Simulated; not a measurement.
# PbO: energy and stress against strain

This session takes PbO and sets out to strain the cell along the Voigt pattern (1, -1, 0, 0, 0, 0).

Program: an electronic-structure code. Level of theory: DFT LDA, scalar-relativistic, plane waves, PAW. These are calculated values, not measurements.

### 1 The structure to begin with

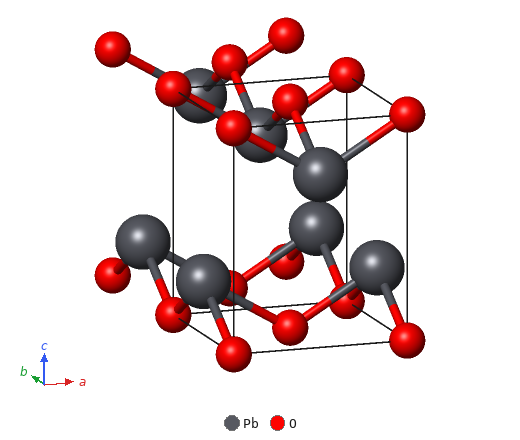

Start, viewed slightly off an axis; lead dark grey, oxygen red. 1×2×1 cells are drawn. Atoms on the faces are drawn again on the opposite ones.

Coordinates:

```cif
data_structure
_symmetry_space_group_name_H-M 'P 1'
_symmetry_Int_Tables_number 1
_cell_length_a 3.9744
_cell_length_b 3.9744
_cell_length_c 5.0220
_cell_angle_alpha 90.000
_cell_angle_beta 90.000
_cell_angle_gamma 90.000
_cell_volume 79.33
loop_
_atom_site_label
_atom_site_type_symbol
_atom_site_fract_x
_atom_site_fract_y
_atom_site_fract_z
_atom_site_occupancy
Pb1 Pb 0.00000 0.50000 0.23510 1
Pb2 Pb 0.50000 0.00000 0.76490 1
O1 O 0.00000 0.00000 0.00000 1
O2 O 0.50000 0.50000 0.00000 1
```

The cell is taken as given, not relaxed at this level.

### 2 Zero of energy

The reference gives a free energy of -24314.5604 eV, pressure -1.84 GPa, largest force 0.169 eV/Å and gap on the mesh 1.20 eV. It was computed beforehand with the settings of the runs below.

### 3 Next: energy and stress against strain

The cell is strained by ε times the Voigt pattern (1, -1, 0, 0, 0, 0) (xx, yy, zz, yz, xz, xy; engineering shear), with fractional coordinates fixed (clamped ions). The stress on the pattern is the sum of the stress components weighted by it, tension positive.

### 4 Point ε = -0.0400

File input.yaml:

```yaml
crystal:
  lattice:
    - [3.815424, 0.0, 0.0]
    - [0.0, 4.133376, 0.0]
    - [0.0, 0.0, 5.022]
  atoms:
    - { symbol: Pb, position: [0.0, 0.5, 0.2351] }
    - { symbol: Pb, position: [0.5, 0.0, 0.7649] }
    - { symbol: O, position: [0.0, 0.0, 0.0] }
    - { symbol: O, position: [0.5, 0.5, 0.0] }
basis:
  ecutwfc: 420
kpoints:
  mp_grid: { grid: [8, 8, 6] }
hamiltonian:
  xc: lda
scf:
  occupations: { method: gaussian, width: 0.05 }
output:
  forces: true
  stress: true
  eigenvalues: true
```

Standard output:

```text
Warning: RAYON_NUM_THREADS=1 ignored (pool sized by the plan → 1); use --threads N
Engine: dft, aarch64-unknown-linux-gnu
Pseudopotentials: kind: paw
Pseudopotential: Pb, paw, valence charge 14, recommended cutoff 420 eV (normal), Pb.paw
Pseudopotential: O, paw, valence charge 6, recommended cutoff 420 eV (normal), O.paw
Functional definition: SPW92
  exchange = slater_x
  correlation = pw_c
Crystal: 4 atoms, lattice volume = 79.200 Å³
Basis set: ecut = 420 eV, 1561 PW (Γ)
Bands: 24, of which v1, the nominal top of the filled ones, is band 20 counted from 1 (19 counted from 0)
Symmetry: 8 space group operations
Space group: Pmmn (ITA 59), of the structure as read, at distance tolerance 4.3e-5 Å
k-points: 100 of 384
Non-local potential: Pb, projectors of the file, l = 0: 2, l = 1: 2, l = 2: 2, l = 3: 2
Non-local potential: O, projectors of the file, l = 0: 2, l = 1: 2, l = 2: 1
PAW form: soft (Blöchl's): semilocal exchange-correlation on the pseudo side does not see the compensation charge
PAW frozen core: Pb, regenerated for the run's functional, and the local potential with it (the file was generated under x = pbe(κ = 0.804, μ = 0.2195149727645171), c = pbe(β = 0.06672455060314922))
PAW frozen core: O, regenerated for the run's functional, and the local potential with it (the file was generated under x = pbe(κ = 0.804, μ = 0.2195149727645171), c = pbe(β = 0.06672455060314922))
PAW one-centre angular grid: Pb, 590 points (default); XC on 64 Gauss nodes
PAW one-centre angular grid: O, 110 points (default); XC on 64 Gauss nodes
Initial density: superposition of atomic densities (neutral atoms: chi_scale 0, normalization atom), corrected by the library's trained network
Initial wavefunctions: pseudopotential atomic-orbital guess
Functional: x = slater, c = lda
SCF iter   1: F=—  HF=-24314.541656 eV  |F-HF|=—  |Δ(HF+E_count)|=         —  Δρ=1.44e-2  dr2=1.67e-1  ethr=1.77e-3  ⟨swp⟩=6.1  Hψ=10917  notcnv=0
preconditioner: auto → Resta (q_TF=auto, 2.435 Å⁻¹)  ε∞=4.0  [insulator: Δε(μ)=1.015 eV  Ē_g=15.165 eV  σ=0.050 eV  W_gap=1.00  n_scr=18 (ndim 8)  ℏωp=26.4 eV  f_vac=0.038  D(μ)=0.00/eV (n_scr^D=0)  ε∞_Penn≈4.0]
SCF iter   2: F=—  HF=-24314.513781 eV  |F-HF|=—  |Δ(HF+E_count)|=   2.79e-2  Δρ=6.93e-3  dr2=2.77e-2  ethr=4.17e-4  ⟨swp⟩=2.4  Hψ=4251  notcnv=0
SCF iter   3: F=—  HF=-24314.507766 eV  |F-HF|=—  |Δ(HF+E_count)|=   6.02e-3  Δρ=1.83e-3  dr2=1.65e-3  ethr=6.93e-5  ⟨swp⟩=2.0  Hψ=3406  notcnv=0
SCF iter   4: F=—  HF=-24314.507170 eV  |F-HF|=—  |Δ(HF+E_count)|=   5.95e-4  Δρ=2.99e-4  dr2=7.20e-5  ethr=4.12e-6  ⟨swp⟩=2.1  Hψ=3888  notcnv=0
SCF iter   5: F=—  HF=-24314.507166 eV  |F-HF|=—  |Δ(HF+E_count)|=   4.56e-6  Δρ=5.03e-5  dr2=3.27e-6  ethr=1.80e-7  ⟨swp⟩=2.0  Hψ=3173  notcnv=0
SCF iter   6: F=—  HF=-24314.507166 eV  |F-HF|=—  |Δ(HF+E_count)|=   3.07e-8  Δρ=1.95e-5  dr2=5.41e-7  ethr=8.18e-9  ⟨swp⟩=2.1  Hψ=3359  notcnv=0
SCF iter   7: F=-24314.507166 eV  HF=-24314.507166 eV  |F-HF|=1.36e-9  |Δ(HF+E_count)|=   2.39e-8  Δρ=2.87e-6  dr2=6.14e-9  ethr=2.50e-10  ⟨swp⟩=6.8  Hψ=11575  notcnv=0
SCF 1 converged in 7 iterations: F = -24314.507166 eV  dr2 = 6.14e-9
SCF converged after 7 iterations
Free energy (F): -24314.507166 eV
Harris-Foulkes:  -24314.507166 eV  (|F-HF|=1.36e-9)
Internal energy: -24314.507166 eV  (E = F + TS)
E sigma→0 (E₀):  -24314.507166 eV
Fermi energy:    8.802447 eV
--- Per-component energies (eV) ---
  E_band       = -115.403516
  E_kinetic    = 927.258838
  E_local      = -3137.703090  (includes V_loc(G=0)·N_el)
  E_nonlocal   = 810.239993
  E_hartree    = 1243.389098
  E_xc         = -582.526139
  E_vxc        = -452.677757  (∫ρ·V_xc dr)
  E_paw        = -20501.098164  (= ΣΔE_a)
  E_vpaw       = -749.306715  (= ΣTr[D̂ρ^β])
  E_aug_tail   = 0.004957  (compensation charges beyond the density's cutoff)
  E_ewald      = -3074.111076
  E_core_change = 0.038416  (= ΣΔE_core)
  E_smearing   = -0.000000  (= −TS)
  E_closure    = -0.000000  (closes the sum)
  Σ components = -24314.507166   (vs F -24314.507166, Δ=0.00e0)
--- Forces (eV/Å), atoms counted from 1 ---
  atom   1  Pb     0.00000000     0.00000000    -0.02664633
  atom   2  Pb     0.00000000     0.00000000     0.02664633
  atom   3  O      0.00000000     0.00000000     0.59144000
  atom   4  O      0.00000000     0.00000000    -0.59144000
  max |Σ_I F_I| component: 1.11e-16 eV/Å
--- Stress (GPa, compression-positive) ---
        1.432273       0.000000       0.000000
        0.000000      -4.155598       0.000000
        0.000000       0.000000      -0.838144
  P = ⅓ Tr σ = -1.1872 GPa (-11.872 kbar)
--- Band table (eV; the first three rows and the last of 100) ---
  k-point 0: bands = ["-10.0894", "-9.5488", "-7.7352", "-7.7245", "-7.6540", "-7.6348", "-7.5522", "-7.5173", "-7.4746", "-7.4612", "-7.4487", "-5.9981", "0.8997", "1.5303", "3.6368", "4.0181", "6.2954", "6.4393", "6.6456", "8.1600", "10.5375", "13.2508", "13.4928", "14.0590"]
  k-point 1: bands = ["-10.0830", "-9.5448", "-7.7257", "-7.7125", "-7.6468", "-7.6389", "-7.5466", "-7.5289", "-7.4783", "-7.4759", "-7.4543", "-5.9950", "0.2736", "2.3242", "3.6791", "4.0525", "6.2891", "6.4316", "6.6408", "8.0252", "10.3095", "12.4810", "13.3595", "13.8227"]
  k-point 2: bands = ["-10.0701", "-9.5366", "-7.7022", "-7.6825", "-7.6592", "-7.6179", "-7.5565", "-7.5327", "-7.5112", "-7.4877", "-7.4684", "-5.9887", "-0.2972", "3.3076", "3.7673", "4.1241", "6.2746", "6.4315", "6.6296", "7.5827", "10.0794", "11.7399", "12.7291", "13.1580"]
  k-point 99: bands = ["-9.7092", "-9.7092", "-7.5902", "-7.5902", "-7.5444", "-7.5444", "-7.5421", "-7.5421", "-7.4797", "-7.4797", "-6.5028", "-6.5028", "-0.1269", "-0.1269", "4.2159", "4.2159", "5.9490", "5.9490", "7.0754", "7.0754", "11.6340", "11.6340", "12.8268", "12.8268"]
```

Run time: 9.9 s. Hardware: 1 thread of an Arm CPU, shared host; peak memory 0.41 GiB.

### 5 At ε = 0.0300

input.yaml: that of step 4 with these lines changed.

```diff
@@ -2,4 +2,4 @@
   lattice:
-    - [3.815424, 0.0, 0.0]
-    - [0.0, 4.133376, 0.0]
+    - [4.093632, 0.0, 0.0]
+    - [0.0, 3.855168, 0.0]
     - [0.0, 0.0, 5.022]
```

Standard output:

```text
Warning: RAYON_NUM_THREADS=1 ignored (pool sized by the plan → 1); use --threads N
[... 7 set-up lines as earlier in the session ...]
Crystal: 4 atoms, lattice volume = 79.255 Å³
Basis set: ecut = 420 eV, 1565 PW (Γ)
Bands: 24, of which v1, the nominal top of the filled ones, is band 20 counted from 1 (19 counted from 0)
[... 2 set-up lines as earlier in the session ...]
k-points: 100 of 384
[... 10 set-up lines as earlier in the session ...]
SCF iter   1: F=—  HF=-24314.564847 eV  |F-HF|=—  |Δ(HF+E_count)|=         —  Δρ=1.43e-2  dr2=1.65e-1  ethr=1.77e-3  ⟨swp⟩=6.2  Hψ=10924  notcnv=0
preconditioner: auto → Resta (q_TF=auto, 2.434 Å⁻¹)  ε∞=4.0  [insulator: Δε(μ)=1.019 eV  Ē_g=15.154 eV  σ=0.050 eV  W_gap=1.00  n_scr=18 (ndim 8)  ℏωp=26.4 eV  f_vac=0.038  D(μ)=0.00/eV (n_scr^D=0)  ε∞_Penn≈4.0]
SCF iter   2: F=—  HF=-24314.537352 eV  |F-HF|=—  |Δ(HF+E_count)|=   2.75e-2  Δρ=6.90e-3  dr2=2.78e-2  ethr=4.13e-4  ⟨swp⟩=2.4  Hψ=4244  notcnv=0
SCF iter   3: F=—  HF=-24314.531336 eV  |F-HF|=—  |Δ(HF+E_count)|=   6.02e-3  Δρ=1.82e-3  dr2=1.64e-3  ethr=6.96e-5  ⟨swp⟩=2.0  Hψ=3404  notcnv=0
SCF iter   4: F=—  HF=-24314.530745 eV  |F-HF|=—  |Δ(HF+E_count)|=   5.91e-4  Δρ=2.97e-4  dr2=7.07e-5  ethr=4.10e-6  ⟨swp⟩=2.2  Hψ=3848  notcnv=0
SCF iter   5: F=—  HF=-24314.530742 eV  |F-HF|=—  |Δ(HF+E_count)|=   3.18e-6  Δρ=4.96e-5  dr2=3.28e-6  ethr=1.77e-7  ⟨swp⟩=2.0  Hψ=3179  notcnv=0
SCF iter   6: F=—  HF=-24314.530742 eV  |F-HF|=—  |Δ(HF+E_count)|=   2.75e-8  Δρ=1.92e-5  dr2=5.41e-7  ethr=8.21e-9  ⟨swp⟩=2.0  Hψ=3102  notcnv=0
SCF iter   7: F=-24314.530742 eV  HF=-24314.530742 eV  |F-HF|=1.52e-9  |Δ(HF+E_count)|=   2.52e-8  Δρ=2.75e-6  dr2=5.64e-9  ethr=2.50e-10  ⟨swp⟩=6.8  Hψ=11613  notcnv=0
SCF 1 converged in 7 iterations: F = -24314.530742 eV  dr2 = 5.64e-9
SCF converged after 7 iterations
Free energy (F): -24314.530742 eV
Harris-Foulkes:  -24314.530742 eV  (|F-HF|=1.52e-9)
Internal energy: -24314.530742 eV  (E = F + TS)
E sigma→0 (E₀):  -24314.530742 eV
Fermi energy:    8.786224 eV
--- Per-component energies (eV) ---
  E_band       = -115.530119
  E_kinetic    = 927.035423
  E_local      = -3135.900461  (includes V_loc(G=0)·N_el)
  E_nonlocal   = 810.205526
  E_hartree    = 1242.474587
  E_xc         = -582.489062
  E_vxc        = -452.628846  (∫ρ·V_xc dr)
  E_paw        = -20501.023022  (= ΣΔE_a)
  E_vpaw       = -749.197855  (= ΣTr[D̂ρ^β])
  E_aug_tail   = 0.004940  (compensation charges beyond the density's cutoff)
  E_ewald      = -3074.877089
  E_core_change = 0.038416  (= ΣΔE_core)
  E_smearing   = -0.000000  (= −TS)
  E_closure    = -0.000000  (closes the sum)
  Σ components = -24314.530742   (vs F -24314.530742, Δ=0.00e0)
--- Forces (eV/Å), atoms counted from 1 ---
  atom   1  Pb     0.00000000     0.00000000    -0.08898359
  atom   2  Pb    -0.00000000     0.00000000     0.08898359
  atom   3  O     -0.00000000     0.00000000    -0.43994189
  atom   4  O      0.00000000     0.00000000     0.43994189
  max |Σ_I F_I| component: 0.00e0 eV/Å
--- Stress (GPa, compression-positive) ---
       -3.717437       0.000000      -0.000000
        0.000000       0.428300      -0.000000
       -0.000000      -0.000000      -1.137309
  P = ⅓ Tr σ = -1.4755 GPa (-14.755 kbar)
--- Band table (eV; the first three rows and the last of 100) ---
  k-point 0: bands = ["-10.0687", "-9.5305", "-7.7391", "-7.7314", "-7.6608", "-7.6471", "-7.5595", "-7.5152", "-7.4809", "-7.4735", "-7.4554", "-5.9980", "0.8890", "1.5244", "3.6793", "3.9644", "6.3337", "6.4425", "6.5990", "8.1506", "10.5079", "13.3787", "13.4810", "14.2018"]
  k-point 1: bands = ["-10.0623", "-9.5264", "-7.7292", "-7.7197", "-7.6565", "-7.6484", "-7.5539", "-7.5272", "-7.4879", "-7.4846", "-7.4610", "-5.9947", "0.2629", "2.3204", "3.7206", "3.9998", "6.3277", "6.4341", "6.5940", "8.0144", "10.2782", "12.6242", "13.3561", "13.6290"]
  k-point 2: bands = ["-10.0493", "-9.5182", "-7.7049", "-7.6904", "-7.6716", "-7.6249", "-7.5559", "-7.5399", "-7.5223", "-7.4941", "-7.4752", "-5.9883", "-0.3086", "3.3114", "3.8064", "4.0731", "6.3128", "6.4253", "6.5816", "7.5714", "10.0443", "11.8927", "12.7266", "12.9549"]
  k-point 99: bands = ["-9.6882", "-9.6882", "-7.5946", "-7.5946", "-7.5512", "-7.5512", "-7.5438", "-7.5438", "-7.4930", "-7.4930", "-6.5256", "-6.5256", "-0.1277", "-0.1277", "4.2175", "4.2175", "5.9342", "5.9342", "7.0860", "7.0860", "11.6253", "11.6253", "12.8249", "12.8249"]
```

It took 10 s on 1 thread of an Arm CPU, shared host; peak memory 0.4 GiB.

(Part 1 of 2 ends here.)
